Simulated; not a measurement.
# InP: what strain does to the gap

InP, cubic, space group F4̄3m (No. 216), a = 5.861 Å. The crystal was stretched or squeezed along [100] and left free in the directions perpendicular to that; bands by Quantum ESPRESSO with PBE and spin–orbit coupling. The gap is that between the band edges, searched over the whole zone.

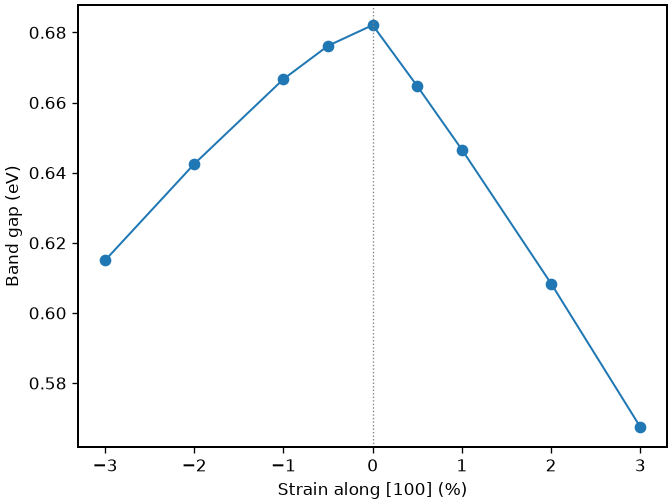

The gap is 0.68 eV without strain. At 0.5 % of compression it narrows by 6 meV, at 0.5 % of stretching it narrows by 17 meV. The two slopes differ since strain splits band edges that are degenerate in the cubic crystal. PBE as a rule gives gaps that are too small; their change with strain is more reliable.

Values given without a source come from calculations.

Measured cost of this study's runs, whether or not they are used above (Quantum ESPRESSO's pw.x, PBE, spin-orbit, InP, 2 atoms, cutoff 70 Ry), all on 4 MPI ranks of Arm Neoverse V2, shared host:

| run | k-mesh | dense mesh | runs | wall time |
| --- | --- | --- | --- | --- |
| SCF | 6×6×6 | – | 19 | 13 to 48 s each |
| states at fixed density | 12×12×12 | 12×12×12 | 1 | 67 s |
| bands at fixed density | – | – | 18 | 51 s to 2.9 min each |
| states at fixed density | 8×8×8 | 8×8×8 | 7 | 86 to 98 s each |
| states at fixed density | 10×10×10 | 10×10×10 | 1 | 2.5 min |

Each time is that of one step. Some steps read the files of earlier runs, which need not all be listed here.

[This study's Quantum ESPRESSO runs used version 7.5.]
